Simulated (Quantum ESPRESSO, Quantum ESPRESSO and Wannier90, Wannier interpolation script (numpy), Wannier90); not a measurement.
**Fe: Hall response at cheaper and tighter settings**

Cheaper and tighter settings are run for Fe. Which results move, and what do they cost?

Program: Quantum ESPRESSO and Wannier90. Level of theory: PBE, plane waves, spinors with spin–orbit coupling; Wannier interpolation. Results are calculated unless marked as measured.

**What experiment says.** Anomalous Hall conductivity: 1032 S/cm (counted along the magnetisation); bulk iron, as quoted in X. Wang, D. Vanderbilt, J. R. Yates and I. Souza, arXiv:0708.0858 (2007), Table II.

This is a report of a sequence of runs, with most program output left out.

The database entry behind the starting cell differs from later determinations by our own check (an axis about 0.7 % long against later determinations), so it need not match the best structure at ambient conditions.

## (1) The structure

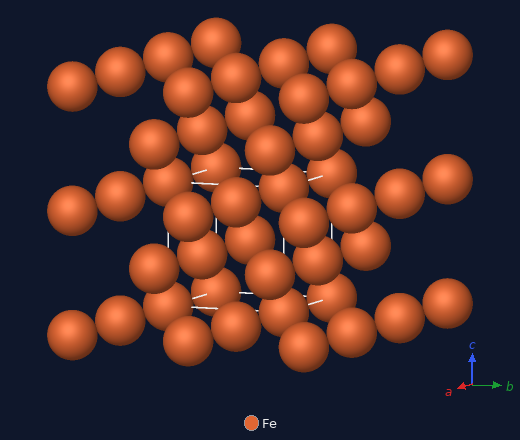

The cell as given, slightly off an axis (iron orange). 3×2×2 cells are drawn. This picture shows the conventional cell, with its axes. Some periodic images of atoms are drawn too.

The cell is taken from the Crystallography Open Database. 

## (2) The state with spin–orbit coupling, Quantum ESPRESSO

Anomalous and spin Hall currents need spin–orbit coupling here, so the states are spinors from the start. The run fixes the density and the energy scale for the windows of the Wannier step. With the coupling on, the direction of the moments lowers the symmetry and decides which components may be finite.

Starting order: parallel moments, majority spin along (0.00, 0.00, 1.00).

Input file scf.in:

```
&control
  calculation = 'scf', prefix = 'w', outdir = './tmp', pseudo_dir = './pseudo'
/
&system
  ibrav = 0, nat = 1, ntyp = 1
  ecutwfc = 68
  occupations = 'smearing', smearing = 'fd', degauss = 0.003675
  nbnd = 29
  noncolin = .true., lspinorb = .true.
  starting_magnetization(1) = 0.262, angle1(1) = 0.0000, angle2(1) = 0.0000
/
&electrons
  conv_thr = 1e-09, mixing_beta = 0.4, mixing_mode = 'plain', electron_maxstep = 100
/
CELL_PARAMETERS angstrom
 -1.44300000 1.44300000 1.44300000
 1.44300000 -1.44300000 1.44300000
 1.44300000 1.44300000 -1.44300000
ATOMIC_SPECIES
 Fe 1.0 Fe.upf
ATOMIC_POSITIONS crystal
 Fe 0.00000000 0.00000000 0.00000000
K_POINTS automatic
 8 8 8 0 0 0
```

Command:

```sh
OMP_NUM_THREADS=1 mpirun -n 4 pw.x -nk 4 -in scf.in > scf.out
```

Elapsed: 10 s, on 4 MPI ranks of Arm Neoverse V2, shared host; 39 s of CPU time.

Read from the output:

```
Fermi energy           : 17.27 eV
magnetization          : 0, 0, 2.47 μB
absolute magnetization : 2.64 μB
```

The run ends ferromagnetic, in the typed pattern.

## (3) Non-self-consistent run

This interface needs every point of a uniform mesh, without symmetry, and many empty states for the outer window.

Input file nscf.in:

```
&control
  calculation = 'nscf', prefix = 'w', outdir = './tmp', pseudo_dir = './pseudo', verbosity = 'low'
/
&system
  ibrav = 0, nat = 1, ntyp = 1
  ecutwfc = 68
  occupations = 'smearing', smearing = 'fd', degauss = 0.003675
  nbnd = 46
  noncolin = .true., lspinorb = .true.
  starting_magnetization(1) = 0.262, angle1(1) = 0.0000, angle2(1) = 0.0000
  nosym = .true., noinv = .true.
/
&electrons
  conv_thr = 1e-09, mixing_beta = 0.4, mixing_mode = 'plain', electron_maxstep = 100, diago_full_acc = .true.
/
CELL_PARAMETERS angstrom
 -1.44300000 1.44300000 1.44300000
 1.44300000 -1.44300000 1.44300000
 1.44300000 1.44300000 -1.44300000
ATOMIC_SPECIES
 Fe 1.0 Fe.upf
ATOMIC_POSITIONS crystal
 Fe 0.00000000 0.00000000 0.00000000
K_POINTS crystal
125
 0.0000000000 0.0000000000 0.0000000000 0.00800000
 0.0000000000 0.0000000000 0.2000000000 0.00800000
 0.0000000000 0.0000000000 0.4000000000 0.00800000
 ... (the rest of the uniform mesh)
```

Command:

```sh
OMP_NUM_THREADS=1 mpirun -n 4 pw.x -nk 4 -in nscf.in > nscf.out
```

It took 18 s on 4 MPI ranks; 73 s of CPU time.

## (4) Overlaps, projections and spin matrices

Overlaps between neighbouring points give spreads and the position operator; the spin matrices serve the spin current.

Input file pw2wan.in:

```
&inputpp
  outdir = './tmp', prefix = 'w', seedname = 'w'
  write_mmn = .true., write_amn = .true., write_spn = .true., spn_formatted = .true.
/
```

Command:

```sh
OMP_NUM_THREADS=1 mpirun -n 4 pw2wannier90.x -in pw2wan.in > pw2wannier90.out
```

Wall time 9.4 s (4 MPI ranks); 37 s of CPU time.

## (5) Wannier90

The subspace is chosen for smoothness across the zone with the frozen states kept; with no localisation steps the functions are the projections of the trial orbitals on that subspace.

Input file w.win:

```
num_wann = 18
num_bands = 38
exclude_bands = 1-8
dis_win_max = 67.35
dis_froz_max = 19.27
dis_num_iter = 40
dis_conv_tol = 1e-7
dis_mix_ratio = 0.8
num_iter = 0
conv_tol = 1e-6
conv_window = 4
num_print_cycles = 50
guiding_centres = true
spinors = true
spn_formatted = true
write_u_matrices = true
begin projections
f=0.000000,0.000000,0.000000:s;p;d
end projections
begin unit_cell_cart
ang
 -1.44300000 1.44300000 1.44300000
 1.44300000 -1.44300000 1.44300000
 1.44300000 1.44300000 -1.44300000
end unit_cell_cart
begin atoms_frac
Fe 0.00000000 0.00000000 0.00000000
end atoms_frac
mp_grid = 5 5 5
begin kpoints
 0.0000000000 0.0000000000 0.0000000000
 0.0000000000 0.0000000000 0.2000000000
 0.0000000000 0.0000000000 0.4000000000
 ... (the rest of the uniform mesh)
end kpoints
```

Command:

```sh
OMP_NUM_THREADS=1 mpirun -n 4 wannier90.x w > wannier90.out
```

Wannier90's subspace iteration was stopped at its cap, which is common practice; the check of the interpolation is the first test of the model.

Numbers from this step:

| Quantity | Value |
| --- | --- |
| gauge-invariant spread | 9.620 Å² |
| diagonal spread | 1.03e-5 Å² |
| off-diagonal spread | 7.691 Å² |
| total spread | 17.31 Å² |

Interpolated by postw90 (geninterp) along a path through the zone, the model misses the run's bands near the Fermi energy by 40 meV r.m.s. (315 meV at most).

## (6) Berry-phase sums

Now the model is summed over the zone. Several meshes show the convergence; the finer ones use the symmetry of the state to skip equivalent points.

A script takes Wannier90's subspace and gauge as they are, with no iterations of its own, and reads the exact spin matrices. Pairs of states closer than 0.02 eV are damped in the spin and orbital sums (the key broadening serves the optics alone). Meshes are rounded to multiples of the Wannier mesh, and the results are averaged over the point group, which imposes its zeros and equalities. Vectors are given as (σ_yz, σ_zx, σ_xy). The axis is that of the majority spin, which the programs print as a positive magnetization (up less down electrons); the magnetic moment of electrons points against their spin, so papers that count along it give the other sign.

Input file berry.in:

```
seed = w
model = wannier90
reduce_mesh = true
fermi_energy = 17.26610
temperature = 300
threads = 4
electrons = 8
moments = -0.000 0.000 2.549
meshes = 50 50 50  105 105 105  155 155 155
outer_window = 8.98 67.35
frozen_window = 8.98 19.27
broadening = 0.2
plane = -0.5 -0.5 -0.0  1 0 0  0 1 0
plane_points = 61
node_window = 0.2
node_mesh = 14
```

Command:

```sh
python berry.py berry.in
```

Run time: 65 s. Hardware: 4 threads; peak memory 0.22 GiB; 4.1 min of CPU time.

The model follows the run's bands within 1.5 eV of the Fermi energy to 40 meV r.m.s. and 315 meV at worst, inside the 50 and 400 meV that were set as limits.

On the meshes from coarse to fine the Hall conductivity along the spin axis at 300 K reads -495, -517 and -586 S/cm. The last step changes it by about 12 %, so the sum is not converged.

On the meshes from coarse to fine the spin Hall component z:xy at 300 K reads 42, 45 and 48 (hbar/e) S/cm. The last step changes it by about 8 %, in the same direction as the step before and not much less, so it is still drifting.

T = 300 K, mesh [155, 155, 155]. Table of anomalous Hall conductivity, xy by shift of the Fermi energy, zero at the neutral filling:

| shift of the Fermi energy (eV) | anomalous Hall conductivity, xy (S/cm) |
| --- | --- |
| -1.4 | 121 |
| -1.2 | -988 |
| -1.0 | -1180 |
| -0.8 | 430 |
| -0.6 | -111 |
| -0.4 | -235 |
| -0.2 | -504 |
| 0.0 | -586 |
| 0.2 | -515 |
| 0.4 | -458 |
| 0.6 | -382 |
| 0.8 | -359 |
| 1.0 | -365 |
| 1.2 | -349 |
| 1.4 | -362 |

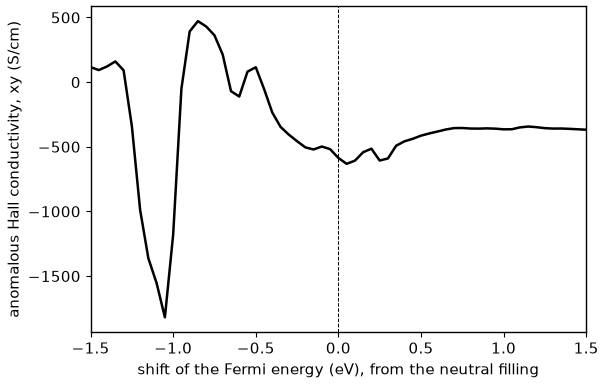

Anomalous Hall conductivity, xy against shift of the Fermi energy.

T = 300 K, mesh [155, 155, 155]. Table of spin Hall conductivity, z:xy by shift of the Fermi energy, zero at the neutral filling:

| shift of the Fermi energy (eV) | spin Hall conductivity, z:xy ((hbar/e) S/cm) |
| --- | --- |
| -1.4 | -151 |
| -1.2 | -55.1 |
| -1.0 | 828 |
| -0.8 | 160 |
| -0.6 | -107 |
| -0.4 | 104 |
| -0.2 | 214 |
| 0.0 | 48.5 |
| 0.2 | -130 |
| 0.4 | -152 |
| 0.6 | -136 |
| 0.8 | -120 |
| 1.0 | -96.4 |
| 1.2 | -58.8 |
| 1.4 | -26.4 |

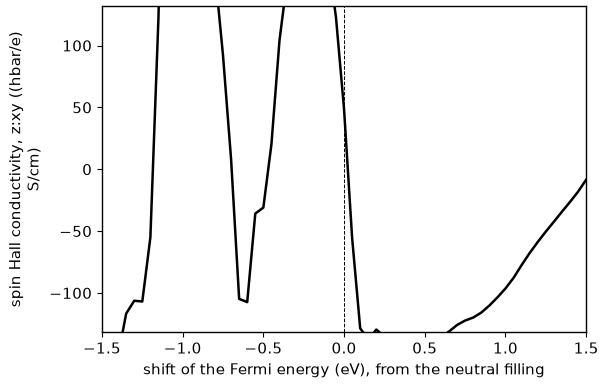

Spin Hall conductivity, z:xy, plotted against shift of the Fermi energy.

## (7) SCF on spinors, Quantum ESPRESSO

The chain is run anew with the cutoff, the self-consistent mesh, the Wannier mesh and the top of the frozen window raised together, so their effects aren't told apart.

Starting order: parallel moments, majority spin along (0.00, 0.00, 1.00).

Changes to scf.in since step 2:

```diff
@@ -5,3 +5,3 @@
   ibrav = 0, nat = 1, ntyp = 1
-  ecutwfc = 68
+  ecutwfc = 77
   occupations = 'smearing', smearing = 'fd', degauss = 0.003675
@@ -23,2 +23,2 @@
 K_POINTS automatic
- 8 8 8 0 0 0
+ 10 10 10 0 0 0
```

Command:

```sh
OMP_NUM_THREADS=1 mpirun -n 4 pw.x -nk 4 -in scf.in > scf.out
```

Run time: 29 s. Hardware: 4 MPI ranks.

Numbers from this step:

- Fermi energy: 17.27 eV
- magnetization: 0, 0, 2.32 μB
- absolute magnetization: 2.5 μB

The run ends ferromagnetic, in the typed pattern.

Against the run before, the free energy moves by -389 meV an atom.

## (8) Wannier90

Wannier90 is run for this member, with no localisation steps.

Changes to w.win since step 5:

```diff
@@ -3,4 +3,4 @@
 exclude_bands = 1-8
-dis_win_max = 67.35
-dis_froz_max = 19.27
+dis_win_max = 67.33
+dis_froz_max = 20.27
 dis_num_iter = 40
@@ -28,7 +28,7 @@
 end atoms_frac
-mp_grid = 5 5 5
+mp_grid = 7 7 7
 begin kpoints
  0.0000000000 0.0000000000 0.0000000000
- 0.0000000000 0.0000000000 0.2000000000
- 0.0000000000 0.0000000000 0.4000000000
+ 0.0000000000 0.0000000000 0.1428571429
+ 0.0000000000 0.0000000000 0.2857142857
  ... (the rest of the uniform mesh)
```

Command:

```sh
OMP_NUM_THREADS=1 mpirun -n 4 wannier90.x w > wannier90.out
```

Wannier90's subspace iteration was stopped at its cap, which is common practice; the check of the interpolation is the first test of the model.

Read from the output:

```
gauge-invariant spread : 10.09 Å²
diagonal spread        : 6.32e-5 Å²
off-diagonal spread    : 8.282 Å²
total spread           : 18.37 Å²
```

Interpolated by postw90 (geninterp) along a path through the zone, the model misses the run's bands near the Fermi energy by 6.8 meV r.m.s. (54 meV at most).

## (9) Interpolation on dense meshes

The same sums are made on Wannier90's model.

Input file berry.in:

```
seed = w
model = wannier90
reduce_mesh = true
fermi_energy = 17.27073
temperature = 300
threads = 4
electrons = 8
moments = -0.000 -0.000 2.402
meshes = 49 49 49  105 105 105  154 154 154
outer_window = 8.99 67.33
frozen_window = 8.99 20.27
broadening = 0.2
plane = -0.5 -0.5 -0.0  1 0 0  0 1 0
plane_points = 61
node_window = 0.2
node_mesh = 14
```

Command:

```sh
python berry.py berry.in
```

It took 72 s on 4 threads; peak memory 0.5 GiB; 4.4 min of CPU time.

Counting electrons on the dense mesh moves the Fermi energy by -21 meV from the typed one; the mesh and smearing of the self-consistent run and the miss of the model all enter. All sums of the script use the moved value.

The model follows the run's bands within 1.5 eV of the Fermi energy to 6.8 meV r.m.s. and 54 meV at worst, inside the 50 and 400 meV that were set as limits.

On the meshes from coarse to fine the Hall conductivity along the spin axis at 300 K reads -836, -794 and -795 S/cm. The last step changes it by under 1 %, so at the Fermi energy the sum has settled for this model.

On the meshes from coarse to fine the spin Hall component z:xy at 300 K reads 37, 23 and 24 (hbar/e) S/cm. The value is small, and the last step changes it by about 1.

## (10) The state with spin–orbit coupling, Quantum ESPRESSO

Starting order: parallel moments, majority spin along (0.00, 0.00, 1.00).

Changes to scf.in since step 7:

```diff
@@ -5,3 +5,3 @@
   ibrav = 0, nat = 1, ntyp = 1
-  ecutwfc = 77
+  ecutwfc = 90
   occupations = 'smearing', smearing = 'fd', degauss = 0.003675
@@ -23,2 +23,2 @@
 K_POINTS automatic
- 10 10 10 0 0 0
+ 13 13 13 0 0 0
```

Command:

```sh
OMP_NUM_THREADS=1 mpirun -n 4 pw.x -nk 4 -in scf.in > scf.out
```

Wall time 55 s (4 MPI ranks).

Read from the output:

```
Fermi energy           : 17.28 eV
magnetization          : 0, 0, 2.46 μB
absolute magnetization : 2.62 μB
```

The run ends ferromagnetic, in the typed pattern.

Against the run before, the free energy moves by -51 meV an atom.

## (11) Wannier90

Changes to w.win since step 8:

```diff
@@ -3,4 +3,4 @@
 exclude_bands = 1-8
-dis_win_max = 67.33
-dis_froz_max = 20.27
+dis_win_max = 65.5
+dis_froz_max = 21.28
 dis_num_iter = 40
@@ -28,7 +28,7 @@
 end atoms_frac
-mp_grid = 7 7 7
+mp_grid = 8 8 8
 begin kpoints
  0.0000000000 0.0000000000 0.0000000000
- 0.0000000000 0.0000000000 0.1428571429
- 0.0000000000 0.0000000000 0.2857142857
+ 0.0000000000 0.0000000000 0.1250000000
+ 0.0000000000 0.0000000000 0.2500000000
  ... (the rest of the uniform mesh)
```

Command:

```sh
OMP_NUM_THREADS=1 mpirun -n 4 wannier90.x w > wannier90.out
```

Wannier90's subspace iteration was stopped at its cap, which is common practice; the check of the interpolation is the first test of the model.

Read from the output:

```
gauge-invariant spread : 10.49 Å²
diagonal spread        : 7.72e-6 Å²
off-diagonal spread    : 8.664 Å²
total spread           : 19.16 Å²
```

Interpolated by postw90 (geninterp) along a path through the zone, the model misses the run's bands near the Fermi energy by 2.8 meV r.m.s. (21 meV at most).

## (12) Berry-phase sums

Input file berry.in:

```
seed = w
model = wannier90
reduce_mesh = true
fermi_energy = 17.28484
temperature = 300
threads = 4
electrons = 8
moments = 0.000 0.000 2.529
meshes = 48 48 48  104 104 104  152 152 152
outer_window = 8.97 65.5
frozen_window = 8.97 21.28
broadening = 0.2
plane = -0.5 -0.5 -0.0  1 0 0  0 1 0
plane_points = 61
node_window = 0.2
node_mesh = 14
```

Command:

```sh
python berry.py berry.in
```

It took 76 s on 4 threads; peak memory 0.71 GiB.

The model follows the run's bands within 1.5 eV of the Fermi energy to 2.8 meV r.m.s. and 21 meV at worst, inside the 50 and 400 meV that were set as limits.

On the meshes from coarse to fine the Hall conductivity along the spin axis at 300 K reads -539, -661 and -627 S/cm. The last step changes it by about 5 %.

On the meshes from coarse to fine the spin Hall component z:xy at 300 K reads 28, 65 and 45 (hbar/e) S/cm. The last step changes it by about 45 %, so the sum is not converged.

## (13) Trends

| run | Hall conductivity along the spin axis (S/cm) | spin Hall conductivity ((hbar/e) S/cm) | miss along the path near the Fermi energy, r.m.s. (eV) |
| --- | --- | --- | --- |
| 925.2 eV, SCF 8×8×8, Wannier 5×5×5 | -586 | 48 | 0.04 |
| 1047.6 eV, SCF 10×10×10, Wannier 7×7×7 | -795 | 24 | 0.0068 |
| 1224.5 eV, SCF 13×13×13, Wannier 8×8×8 | -627 | 45 | 0.0028 |

The runs together. The anomalous Hall conductivity by shift of the Fermi energy, zero at the neutral filling:

| shift of the Fermi energy (eV) | 925.2 eV, SCF 8×8×8, Wannier 5×5×5 (S/cm) | 1047.6 eV, SCF 10×10×10, Wannier 7×7×7 (S/cm) | 1224.5 eV, SCF 13×13×13, Wannier 8×8×8 (S/cm) |
| --- | --- | --- | --- |
| -1.4 | 121 | 284 | 148 |
| -1.2 | -988 | -641 | -941 |
| -1.0 | -1180 | -1649 | -1324 |
| -0.8 | 430 | 460 | 469 |
| -0.6 | -111 | 176 | -58.2 |
| -0.4 | -235 | -213 | -106 |
| -0.2 | -504 | -452 | -517 |
| 0.0 | -586 | -795 | -627 |
| 0.2 | -515 | -556 | -475 |
| 0.4 | -458 | -417 | -439 |
| 0.6 | -382 | -371 | -367 |
| 0.8 | -359 | -360 | -353 |
| 1.0 | -365 | -339 | -341 |
| 1.2 | -349 | -339 | -319 |
| 1.4 | -362 | -388 | -350 |

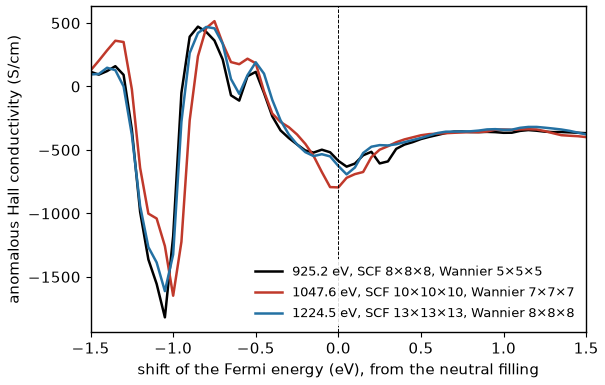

Anomalous Hall conductivity against shift of the Fermi energy.

## (14) What came out

- Hall conductivity along the spin axis, 925.2 eV, SCF 8×8×8, Wannier 5×5×5: -586 S/cm, in doubt
- Hall conductivity along the spin axis, 1047.6 eV, SCF 10×10×10, Wannier 7×7×7: -795 S/cm
- Hall conductivity along the spin axis, 1224.5 eV, SCF 13×13×13, Wannier 8×8×8: -627 S/cm

From the first to the last of the runs compared the Hall conductivity along the spin axis goes from -586 to -627 S/cm; the last two still differ by 168, so even the tightest is not shown to be converged. In doubt for 925.2 eV, SCF 8×8×8, Wannier 5×5×5: the Hall value (not converged in the mesh) and the spin Hall value (on the coarsest mesh the averaging over the point group removed a part that isn't small against it). In doubt for 1047.6 eV, SCF 10×10×10, Wannier 7×7×7: the spin Hall value (on the coarsest mesh the averaging over the point group removed a part that isn't small against it). In doubt for 1224.5 eV, SCF 13×13×13, Wannier 8×8×8: the spin Hall value (not converged in the mesh; on the coarsest mesh the averaging over the point group removed a part that isn't small against it). The spin Hall value goes 48? → 24? → 45? (? marks a value in doubt). The net moment goes 2.47 → 2.32 → 2.46 μB, and the miss along the path 40 → 6.8 → 2.8 meV. Only the intrinsic part is computed; wherever there are carriers, scattering adds side-jump and skew parts of either sign. The typed magnetic state was kept.

Computed beside measured (counted along the magnetisation):

| run | computed (S/cm) | measured | ratio |
| --- | --- | --- | --- |
| 925.2 eV, SCF 8×8×8, Wannier 5×5×5 | 586 | 1032 | 0.57 |
| 1047.6 eV, SCF 10×10×10, Wannier 7×7×7 | 795 | 1032 | 0.77 |
| 1224.5 eV, SCF 13×13×13, Wannier 8×8×8 | 627 | 1032 | 0.61 |

**Verdict.** The last run gives 0.61 of the measured value, the right size but not more. The cited paper computes 753 S/cm itself, close to the value here, so the miss is not peculiar to this run. The direction of the moments in the measurement isn't matched here. Measured values hold side-jump and skew-scattering parts, disorder and temperature, and differ between samples; the intrinsic part is sensitive to where the functional puts states near the Fermi energy.

[Logs and program files are shortened in this print: banners, set-up blocks, solver, clock and traceback lines can be left out without a mark of their own.]

[Logs are printed without paths, hosts, clocks, repeated set-up lines and the standing remarks that a program may print on its own settings, such as how far it seeks lower states.]

[Hosts, paths, dates, database ids (printed as entryN), source tags and the programs' standing remarks are cut or masked in the printed files.]

[Where a cell is said to come from a database of computed structures, the database is the Materials Project.]

[Lattice constants of own cells that a recipe calls measured were typed without a cited source.]

[This study's Quantum ESPRESSO runs used version 7.5.]
